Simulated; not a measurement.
# Fe on a Ga site in GaN

Aim: make an Fe on a Ga site in a supercell of 16 atoms of GaN, relax it, in the charges 0, -1, and find its formation energy, moment and surroundings.

The COD entry's cell or inner coordinates are ideal or old and differ from later refinements, so a difference from it is no clean test against experiment.

Method: DFT PBE, scalar-relativistic, plane waves, PAW.

2 further runs of the same task are left out: 2 set aside as unsound or not needed.

## (1) The structure to begin with

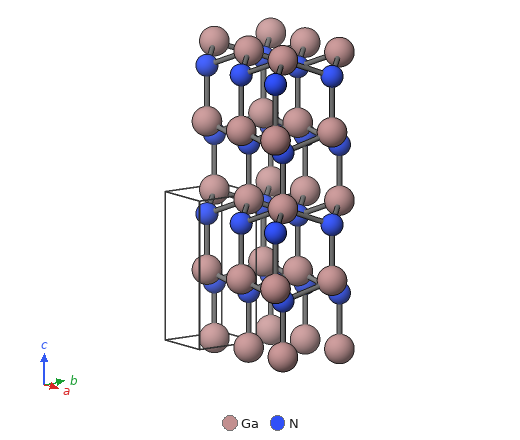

The starting structure, seen slightly off an axis (gallium pink, nitrogen blue). 3×2×2 cells are drawn. Atoms on the faces are drawn again on the opposite ones.

Coordinates:

```
CELL_PARAMETERS angstrom
3.21843 0.00000 0.00000
-1.60921 2.78724 0.00000
0.00000 0.00000 5.24303
ATOMIC_POSITIONS crystal
Ga 0.33333 0.66667 0.99913
Ga 0.66667 0.33333 0.49913
N 0.33333 0.66667 0.37587
N 0.66667 0.33333 0.87587
```

It is the result of an earlier relaxation at this level (volume 11.76 Å³/atom; gap on the mesh: 1.71 eV).

The host's static dielectric tensor, from an earlier linear-response run, has a mean of 10.89.

The perfect supercell (rows 0 0 1; 2 0 0; 0 2 0 in vectors of this cell) was computed beforehand with the same settings: E(σ→0) = -33343.3189 eV for 16 atoms, gap 1.71 eV on its own mesh.

## (2) Making the defect

The atom at (0.999, 0.167, 0.333) of the supercell is replaced. A small random displacement (spread 0.05 Å) lets the symmetry of the site break. Its neighbours are 3 N at 1.97 Å, 1 N at 1.98 Å.

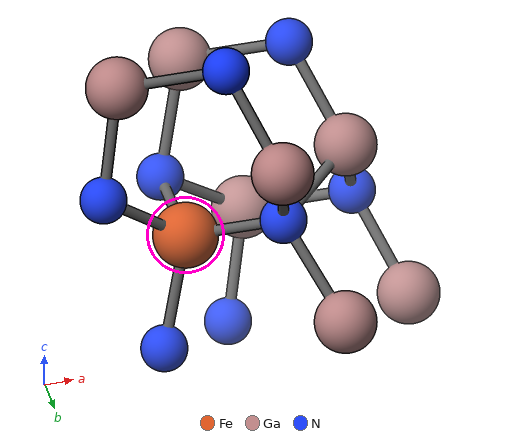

The defect cell at the start, seen from a free direction (iron orange, gallium pink, nitrogen blue). The defect atom is ringed. Each atom of the cell is drawn once, in a box centred on the defect.

## (3) Charge state 0

The input, input.yaml:

```yaml
crystal:
  lattice:
    - [0.0, 0.0, 5.2430305283]
    - [6.4368577988, 0.0, 0.0]
    - [-3.2184288994, 5.5744823743, 0.0]
  atoms:
    - { symbol: Fe, position: [1.0221247293, 0.1599474515, 0.3279503484], spin: 4.0 }
    - { symbol: Ga, position: [0.9991316891, 0.1666666667, 0.8333333333] }
    - { symbol: Ga, position: [0.9991316891, 0.6666666667, 0.3333333333] }
    - { symbol: Ga, position: [0.9991316891, 0.6666666667, 0.8333333333] }
    - { symbol: Ga, position: [0.4991316891, 0.3333333333, 0.1666666667] }
    - { symbol: Ga, position: [0.4991316891, 0.3333333333, 0.6666666667] }
    - { symbol: Ga, position: [0.4991316891, 0.8333333333, 0.1666666667] }
    - { symbol: Ga, position: [0.4991316891, 0.8333333333, 0.6666666667] }
    - { symbol: "N", position: [0.3609568079, 0.1574125706, 0.3252619682] }
    - { symbol: "N", position: [0.3758683109, 0.1666666667, 0.8333333333] }
    - { symbol: "N", position: [0.3758683109, 0.6666666667, 0.3333333333] }
    - { symbol: "N", position: [0.3758683109, 0.6666666667, 0.8333333333] }
    - { symbol: "N", position: [0.8731112681, 0.3337214024, 0.1733343102] }
    - { symbol: "N", position: [0.8580663654, 0.3364297442, 0.6613932325] }
    - { symbol: "N", position: [0.8765983233, 0.8423770447, 0.1793909729] }
    - { symbol: "N", position: [0.8758683109, 0.8333333333, 0.6666666667] }
  host:
    lattice:
      - [3.2184288994, 0.0, 0.0]
      - [-1.6092144497, 2.7872411872, 0.0]
      - [0.0, 0.0, 5.2430305283]
    atoms:
      - { symbol: Ga, position: [0.3333333333, 0.6666666667, -0.0008683109] }
      - { symbol: Ga, position: [0.6666666667, 0.3333333333, 0.4991316891] }
      - { symbol: "N", position: [0.3333333333, 0.6666666667, 0.3758683109] }
      - { symbol: "N", position: [0.6666666667, 0.3333333333, 0.8758683109] }
basis:
  ecutwfc: 420
  xc_grid: 2
kpoints:
  mp_grid: { grid: [3, 3, 3], shift: [0.0, 0.0, 0.0] }
hamiltonian:
  xc: pbe
scf:
  occupations: { method: gaussian, width: 0.01 }
output:
  forces: true
  stress: false
  eigenvalues: true
  populations: true
  charged_corrections:
    defect_position: [0.99913169, 0.16666667, 0.33333333]
    epsilon: [[10.4932, 0.0, 0.0], [0.0, 10.4932, 0.0], [0.0, 0.0, 11.6886]]
magnetization:
  spin_polarized: true
relax:
  adjacent_minimum: "off"
  f_tol: 0.025
  max_steps: 45
```

Command:

```
> dft run input.yaml --threads 2 --pin off --max-ram 5120MiB --backend cpu --events-out ev --progress --plain --runs-dir out
```

Standard output, cut to the lines that bear on the results:

```text
Warning: RAYON_NUM_THREADS=2 ignored (pool sized by the plan → 2); use --threads N
[...]
Pseudopotentials: kind: paw
Pseudopotential: Fe, paw, valence charge 16, recommended cutoff 420 eV (normal), Fe.paw
Pseudopotential: Ga, paw, valence charge 13, recommended cutoff 420 eV (normal), Ga.paw
Pseudopotential: N, paw, valence charge 5, recommended cutoff 420 eV (normal), N.paw
Functional definition: PBE
[...]
Crystal: 16 atoms, lattice volume = 188.131 Å³
Basis set: ecut = 420 eV, 3713 PW (Γ), exchange–correlation on 72×90×90 points (8 copies of the dense FFT grid, shifted against one another)
Bands: 92, of which v1, the nominal top of the filled ones, is band 74 counted from 1 (73 counted from 0)
Symmetry: 1 space group operations
[...]
relax step   1: F+E_penalty+E_count = -34038.32766472 eV  Δ(F+E_penalty+E_count) = +0.000e0 eV  max|allowed force component| = 3.288e0 eV/Å  Δτ_max = 0.0000 Å  (11 SCF iters, dr2 threshold 1.56e-5 eV, accepted)
[...]
relax step   2: F+E_penalty+E_count = -34038.61478377 eV  Δ(F+E_penalty+E_count) = -2.871e-1 eV  max|allowed force component| = 1.857e0 eV/Å  Δτ_max = 0.0655 Å  (7 SCF iters, dr2 threshold 1.00e-4 eV, accepted)
[...]
relax step   3: F+E_penalty+E_count = -34038.78459121 eV  Δ(F+E_penalty+E_count) = -1.698e-1 eV  max|allowed force component| = 1.163e-1 eV/Å  Δτ_max = 0.0804 Å  (8 SCF iters, dr2 threshold 1.00e-4 eV, accepted)
SCF iter   1: F=—  HF=-34038.785496 eV  |F-HF|=—  |Δ(HF+E_count)|=         —  Δρ=3.17e-4 (↑2.62e-4 ↓3.17e-4)  dr2=2.95e-4  dr2_m=3.01e-5  M=5.000 μB ∫|m|=5.008 μB  β_m=0.65  ethr=1.96e-6  ⟨swp⟩=3.0  Hψ=5442  notcnv=0  defer=337
```

## (4) The log goes on: Fe on a Ga site (b), charge +0, atoms relaxed at the host's cell

Output, continued:

```text
preconditioner: auto → Resta (q_TF=auto, 2.618 Å⁻¹)  ε∞=5.2  [insulator: Δε(μ)=0.601 eV  Ē_g=15.524 eV  σ=0.010 eV  W_gap=1.00  n_scr=58 (ndim 8)  ℏωp=31.9 eV  f_vac=0.011  D(μ)=0.00/eV (n_scr^D=0)  ε∞_Penn≈5.2]
spin=Collinear: Resta preconditioning applied to the charge; magnetization (m = ρ↑ − ρ↓) channel mixes plain (no charge-response kernel on spin).
SCF iter   2: F=—  HF=-34038.785428 eV  |F-HF|=—  |Δ(HF+E_count)|=   6.82e-5  Δρ=1.20e-4 (↑1.03e-4 ↓1.20e-4)  dr2=5.16e-5  dr2_m=4.79e-6  M=5.000 μB ∫|m|=5.008 μB  β_m=0.61  ethr=2.01e-7  ⟨swp⟩=2.2  Hψ=3941  notcnv=0  defer=337
SCF iter   3: F=—  HF=-34038.785435 eV  |F-HF|=—  |Δ(HF+E_count)|=   7.65e-6  Δρ=4.30e-5 (↑4.30e-5 ↓3.74e-5)  dr2=6.83e-6  dr2_m=1.15e-6  M=5.000 μB ∫|m|=5.008 μB  β_m=0.62  ethr=3.51e-8  ⟨swp⟩=2.0  Hψ=4705  notcnv=0  defer=337
SCF iter   4: F=—  HF=-34038.785436 eV  |F-HF|=—  |Δ(HF+E_count)|=   2.48e-7  Δρ=2.59e-5 (↑1.17e-5 ↓2.59e-5)  dr2=2.85e-6  dr2_m=3.12e-7  M=5.000 μB ∫|m|=5.008 μB  β_m=0.81  ethr=4.65e-9  ⟨swp⟩=2.0  Hψ=4632  notcnv=0  defer=337
SCF iter   5: F=—  HF=-34038.785436 eV  |F-HF|=—  |Δ(HF+E_count)|=   6.13e-7  Δρ=6.61e-6 (↑6.61e-6 ↓6.31e-6)  dr2=2.30e-7  dr2_m=3.49e-8  M=5.000 μB ∫|m|=5.008 μB  β_m=0.85  ethr=1.94e-9  ⟨swp⟩=2.3  Hψ=4374  notcnv=0  defer=337
SCF iter   6: F=-34038.785436 eV  HF=-34038.785436 eV  |F-HF|=3.66e-7  |Δ(HF+E_count)|=   1.65e-8  Δρ=1.01e-5 (↑4.51e-6 ↓1.01e-5)  dr2=3.28e-7  dr2_m=1.91e-8  M=5.000 μB ∫|m|=5.008 μB  ethr=1.56e-10  ⟨swp⟩=6.9  Hψ=10062  notcnv=0
SCF 4 converged in 6 iterations: F = -34038.785436 eV  dr2 = 3.28e-7
relax step   4: F+E_penalty+E_count = -34038.78543599 eV  Δ(F+E_penalty+E_count) = -8.448e-4 eV  max|allowed force component| = 5.022e-3 eV/Å  Δτ_max = 0.0062 Å  (6 SCF iters, dr2 threshold 8.45e-7 eV, accepted)
iter 1 solved again at ethr=3.47e-11 eV; its pass at ethr=3.10e-3 eV (dr2=5.10e-8 eV) is discarded
SCF iter   1: F=—  HF=-34038.785436 eV  |F-HF|=—  |Δ(HF+E_count)|=         —  Δρ=3.98e-6 (↑3.98e-6 ↓3.14e-6)  dr2=5.11e-8  dr2_m=7.15e-10  M=5.000 μB ∫|m|=5.008 μB  β_m=0.65  ethr=3.47e-11  ⟨swp⟩=1.0  Hψ=6160  notcnv=0
preconditioner: auto → Resta (q_TF=auto, 2.618 Å⁻¹)  ε∞=5.2  [insulator: Δε(μ)=0.604 eV  Ē_g=15.524 eV  σ=0.010 eV  W_gap=1.00  n_scr=58 (ndim 8)  ℏωp=31.9 eV  f_vac=0.011  D(μ)=0.00/eV (n_scr^D=0)  ε∞_Penn≈5.2]
spin=Collinear: Resta preconditioning applied to the charge; magnetization (m = ρ↑ − ρ↓) channel mixes plain (no charge-response kernel on spin).
SCF iter   2: F=-34038.785436 eV  HF=-34038.785436 eV  |F-HF|=4.48e-8  |Δ(HF+E_count)|=   7.36e-9  Δρ=3.83e-6 (↑1.40e-6 ↓3.83e-6)  dr2=3.23e-8  dr2_m=7.46e-9  M=5.000 μB ∫|m|=5.008 μB  ethr=3.47e-11  ⟨swp⟩=2.0  Hψ=8763  notcnv=0
SCF 5 converged in 2 iterations: F = -34038.785436 eV  dr2 = 3.23e-8
relax step   5: F+E_penalty+E_count = -34038.78543626 eV  Δ(F+E_penalty+E_count) = -2.646e-7 eV  max|allowed force component| = 4.972e-3 eV/Å  Δτ_max = 0.0000 Å  (2 SCF iters, accepted)
SCF converged after 2 iterations
Magnetization: 5.0000 μB (76.0000 up, 71.0000 down)
Absolute magnetization: 5.0083 μB (∫|ρ↑−ρ↓|, with the PAW one-centre terms)
Spin contamination: 0.0095 ħ² per cell (⟨S²⟩ above its minimum at these occupations)
Per-site moments (μB) at R_I (Å): [(3.4569057235623775, 0.8149048071780525), (0.010503867360427374, 0.8107081117926982), (0.010502008610912088, 0.8107224640876336), (0.010504127192719998, 0.8107360106157965), (0.009279613414954386, 0.8113649019084748), (0.009280366416177944, 0.8113703776298714), (0.009279708994907534, 0.8113621210615972), (0.0003618851641999685, 0.8111966233573119), (0.1422775902593677, 0.8121449273678503), (0.014323088251435445, 0.81121007396626), (0.014323048864315608, 0.8111966233573119), (0.014323111418631029, 0.8112029542347602), (0.16571222567709235, 0.8107081117926982), (0.16570723122538097, 0.810726905159631), (0.16571978757250524, 0.8107224640876336), (0.007505778032826824, 0.8110693813069456)]
Free energy (F): -34038.785436 eV
Harris-Foulkes:  -34038.785436 eV  (|F-HF|=4.48e-8)
Internal energy: -34038.785436 eV  (E = F + TS)
E sigma→0 (E₀):  -34038.785436 eV
Fermi energy:    10.537851 eV
--- Per-component energies (eV) ---
  E_band       = -418.880742
  E_kinetic    = 2191.448288
  E_local      = -16740.156416  (includes V_loc(G=0)·N_el)
  E_nonlocal   = 3590.125971
  E_hartree    = 7539.939770
  E_xc         = -1073.516067
  E_vxc        = -1159.052116  (∫ρ·V_xc dr)
  E_paw        = -16337.337179  (= ΣΔE_a)
  E_vpaw       = -3381.116617  (= ΣTr[D̂ρ^β])
  E_aug_tail   = 0.001684  (compensation charges beyond the density's cutoff)
  E_ewald      = -13209.291488
  E_smearing   = -0.000000  (= −TS)
  E_closure    = -0.000000  (closes the sum)
  Σ components = -34038.785436   (vs F -34038.785436, Δ=0.00e0)
--- Forces (eV/Å), atoms counted from 1 ---
  atom   1  Fe     0.00044165    -0.00032198    -0.00392715
  atom   2  Ga     0.00010055     0.00033905     0.00339566
  atom   3  Ga    -0.00052412    -0.00086491     0.00086368
  atom   4  Ga    -0.00028748    -0.00029225     0.00117976
  atom   5  Ga    -0.00015428     0.00065347    -0.00056638
  atom   6  Ga    -0.00008719    -0.00082068    -0.00102285
  atom   7  Ga     0.00049060     0.00048452     0.00012850
  atom   8  Ga    -0.00019519    -0.00016847    -0.00497318
  atom   9  N      0.00010367     0.00078947     0.00301227
  atom  10  N     -0.00017829     0.00001837    -0.00029671
  atom  11  N      0.00112258    -0.00050931    -0.00075366
  atom  12  N     -0.00038453    -0.00003470    -0.00094295
  atom  13  N     -0.00358045     0.00242900     0.00138730
  atom  14  N     -0.00034236    -0.00319969     0.00204574
  atom  15  N      0.00361357     0.00110846     0.00132057
  atom  16  N     -0.00013877     0.00038875    -0.00087118
  max |Σ_I F_I| component: 2.06e-5 eV/Å
--- Band table (eV; the first three rows and the last of 28) ---
  k-point 0 ↑: bands = ["-80.0060", "-46.0112", "-46.0112", "-46.0109", "-6.2701", "-5.5121", "-5.5119", "-5.5030", "-5.4791", "-5.2845", "-5.2844", "-5.2716", "-4.0565", "-4.0494", "-4.0494", "-4.0107", "-4.0107", "-4.0009", "-3.9781", "-3.9781", "-3.9721", "-3.9287", "-3.9287", "-3.8926", "-3.8926", "-3.8695", "-3.8602", "-3.8487", "-3.8486", "-3.8345", "-3.8237", "-3.8237", "-3.7990", "-3.7990", "-3.7641", "-3.7641", "-3.7553", "-3.7303", "-3.7303", "-3.7226", "-2.7648", "-2.7647", "-2.7647", "-2.4698", "-2.1558", "-2.1322", "-2.1322", "2.6434", "2.9855", "2.9856", "3.4285", "4.0201", "4.0202", "4.8150", "5.1745", "5.1746", "5.7555", "5.7556", "5.8611", "5.9923", "6.2264", "6.2264", "6.7169", "6.9994", "6.9995", "7.6976", "7.6977", "7.9616", "8.3874", "8.6099", "8.6099", "8.9245", "8.9245", "9.8911", "10.2358", "10.2358", "11.2452", "13.6315", "14.5535", "14.5536", "14.6110", "14.9463", "14.9466", "15.5422", "15.6051", "15.6054", "16.1244", "17.7446", "17.7448", "18.4091", "18.7343", "19.3490"]
  k-point 1 ↑: bands = ["-80.0060", "-46.0112", "-46.0112", "-46.0109", "-6.0428", "-5.6405", "-5.5051", "-5.4783", "-5.4504", "-5.3192", "-5.2864", "-5.2652", "-4.0356", "-4.0323", "-4.0172", "-4.0095", "-3.9858", "-3.9768", "-3.9732", "-3.9576", "-3.9359", "-3.9216", "-3.9167", "-3.8971", "-3.8791", "-3.8686", "-3.8685", "-3.8626", "-3.8492", "-3.8483", "-3.8414", "-3.8364", "-3.8153", "-3.8074", "-3.7931", "-3.7804", "-3.7762", "-3.7569", "-3.7446", "-3.7328", "-3.4209", "-2.8677", "-2.8213", "-2.4229", "-2.1412", "-2.0005", "-1.9407", "2.9758", "3.4192", "3.4693", "3.9317", "4.1715", "4.5075", "4.6779", "4.9845", "5.1195", "5.4485", "5.6708", "5.7969", "6.0665", "6.0897", "6.3199", "6.4257", "6.6382", "7.1672", "7.2814", "7.6195", "7.7635", "7.9529", "7.9909", "8.3670", "8.6276", "8.9363", "9.1479", "9.7252", "10.0494", "12.7521", "14.2102", "14.8333", "15.3308", "15.4024", "15.4303", "15.5600", "15.7968", "16.1946", "16.2207", "16.7261", "17.5469", "17.5674", "17.6873", "18.3164", "18.7952"]
  k-point 2 ↑: bands = ["-80.0060", "-46.0112", "-46.0112", "-46.0109", "-6.0428", "-5.6405", "-5.5053", "-5.4783", "-5.4503", "-5.3192", "-5.2864", "-5.2652", "-4.0356", "-4.0323", "-4.0173", "-4.0095", "-3.9858", "-3.9768", "-3.9732", "-3.9576", "-3.9359", "-3.9217", "-3.9167", "-3.8971", "-3.8791", "-3.8685", "-3.8685", "-3.8626", "-3.8493", "-3.8483", "-3.8414", "-3.8364", "-3.8153", "-3.8074", "-3.7931", "-3.7804", "-3.7761", "-3.7569", "-3.7446", "-3.7328", "-3.4209", "-2.8677", "-2.8213", "-2.4229", "-2.1412", "-2.0005", "-1.9407", "2.9758", "3.4191", "3.4693", "3.9317", "4.1715", "4.5076", "4.6777", "4.9845", "5.1195", "5.4485", "5.6708", "5.7968", "6.0666", "6.0897", "6.3201", "6.4257", "6.6382", "7.1671", "7.2813", "7.6196", "7.7635", "7.9529", "7.9909", "8.3670", "8.6276", "8.9363", "9.1478", "9.7252", "10.0494", "12.7520", "14.2102", "14.8333", "15.3307", "15.4020", "15.4303", "15.5602", "15.7967", "16.1950", "16.2208", "16.7261", "17.5469", "17.5674", "17.6873", "18.3162", "18.7951"]
  k-point 13 ↓: bands = ["-75.6305", "-41.7430", "-41.7430", "-41.7372", "-5.6200", "-5.5665", "-5.4611", "-5.4558", "-5.2604", "-5.1592", "-5.1402", "-5.1024", "-3.9898", "-3.9884", "-3.9816", "-3.9783", "-3.9720", "-3.9615", "-3.9586", "-3.9425", "-3.9393", "-3.9331", "-3.9300", "-3.9151", "-3.8994", "-3.8648", "-3.8519", "-3.8518", "-3.8427", "-3.8386", "-3.8190", "-3.8126", "-3.8084", "-3.7924", "-3.7897", "-3.7747", "-3.7721", "-3.7717", "-3.7591", "-3.4513", "-3.3640", "-3.2667", "-2.7022", "-2.6465", "-2.5436", "-2.1703", "-2.0276", "3.5148", "3.7769", "4.0829", "4.0951", "4.5048", "4.8270", "5.1197", "5.1670", "6.0364", "6.0500", "6.4239", "6.6013", "6.7769", "6.9932", "7.1359", "7.2410", "7.5983", "7.6916", "7.7295", "7.9723", "8.0465", "8.2531", "8.2670", "8.3212", "10.8596", "10.9735", "11.5248", "11.5332", "11.8857", "14.4469", "14.5960", "14.6939", "15.8107", "15.8264", "15.8519", "16.1451", "16.2666", "16.6167", "16.6990", "16.7597", "17.0812", "17.1974", "17.6719", "17.7169", "18.0946"]
--- Relaxed structure (5 steps of the walk, 5 accepted, 0 SCFs on fresh bases) ---
  F+E_penalty+E_count = -34038.78543626 eV   max|allowed force component| = 4.972e-3 eV/Å
  atoms:
    - { symbol: Fe, position: [0.99899610773082, 0.16644959429138806, 0.33337108274124405] }
    - { symbol: Ga, position: [0.9985551741796114, 0.16610605871078393, 0.8331833238753531] }
    - { symbol: Ga, position: [0.9986064341066394, 0.666630017173985, 0.3337472285943931] }
    - { symbol: Ga, position: [0.9985963778399337, 0.6666492294952743, 0.833219532804795] }
    - { symbol: Ga, position: [0.4984525650757449, 0.33333633533985063, 0.16644740693760118] }
    - { symbol: Ga, position: [0.49844887737514637, 0.33336539307165286, 0.6671823052076308] }
    - { symbol: Ga, position: [0.4984476551070607, 0.832618403307576, 0.16647333739681983] }
    - { symbol: Ga, position: [0.4984035261974353, 0.8331276388430088, 0.66671625416027] }
    - { symbol: N, position: [0.375787124282269, 0.1664321732927515, 0.33335680738719436] }
    - { symbol: N, position: [0.3749619398870527, 0.16625611343443503, 0.8332612891488393] }
    - { symbol: N, position: [0.3749892159457643, 0.6665283939668507, 0.3335850355269017] }
    - { symbol: N, position: [0.3749860796320293, 0.6665602453721394, 0.8332819692696483] }
    - { symbol: N, position: [0.8747213260706892, 0.333864382983265, 0.1659479239320366] }
    - { symbol: N, position: [0.8747098000990038, 0.3338848069169439, 0.6681927074490257] }
    - { symbol: N, position: [0.8747245037237542, 0.8316224010118807, 0.16598428244779317] }
    - { symbol: N, position: [0.8748658540470443, 0.833123692888214, 0.6667136786204536] }
--- Löwdin populations: 16 sites ---
  site symbol       q [e]    m [muB]
     0     Fe     14.6490     3.7104
     1     Ga     12.2681     0.0210
     2     Ga     12.2681     0.0210
     3     Ga     12.2681     0.0211
     4     Ga     12.2674     0.0166
     5     Ga     12.2674     0.0166
     6     Ga     12.2673     0.0166
     7     Ga     12.2355     0.0018
     8      N      5.7968     0.2371
     9      N      5.7317     0.0181
    10      N      5.7317     0.0181
    11      N      5.7317     0.0181
    12      N      5.7972     0.2681
    13      N      5.7972     0.2681
    14      N      5.7972     0.2681
    15      N      5.7350     0.0093
  spilling = 0.002658 (of n_electrons = 147.000000)
```

Wall time 2.8 min (2 threads of Arm Neoverse V2, shared host); peak memory 0.73 GiB.

Step by step:

```
step  energy from step 1 (eV/cell)  largest force component (eV/Å)
   1                        0.0000                          3.2877
   2                       -0.2871                          1.8572
   3                       -0.4569                          0.1163
   4                       -0.4578                          0.0050
   5                       -0.4578                          0.0050
```

Step 1 is the start. Step 5 solves the same geometry again.

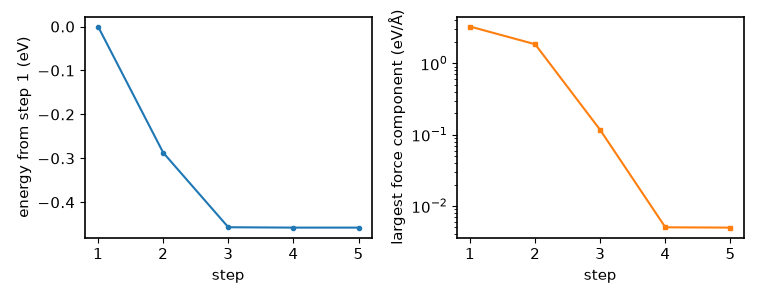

Energy and largest force along the relaxation.

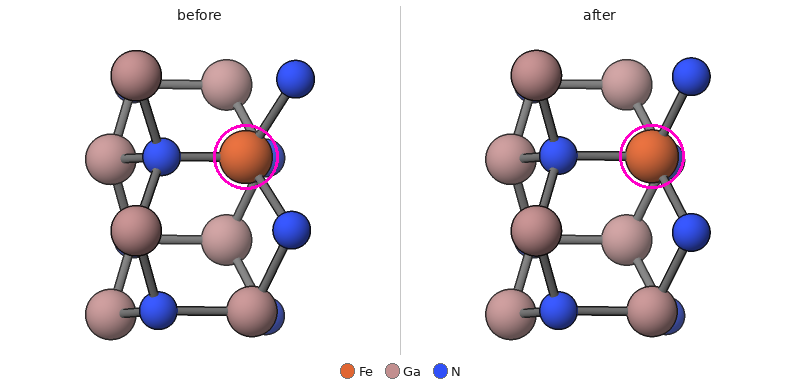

Before and after, at one scale. Each atom of the cell is drawn once, at one copy chosen for all pictures, so bonds across the cell's faces may be missing.

Largest move: Fe1, 0.13 Å.

Total moment 5.00 μB. The largest moments inside atomic spheres (μB): Fe1 (3.46).

[end of part 1 of 4]
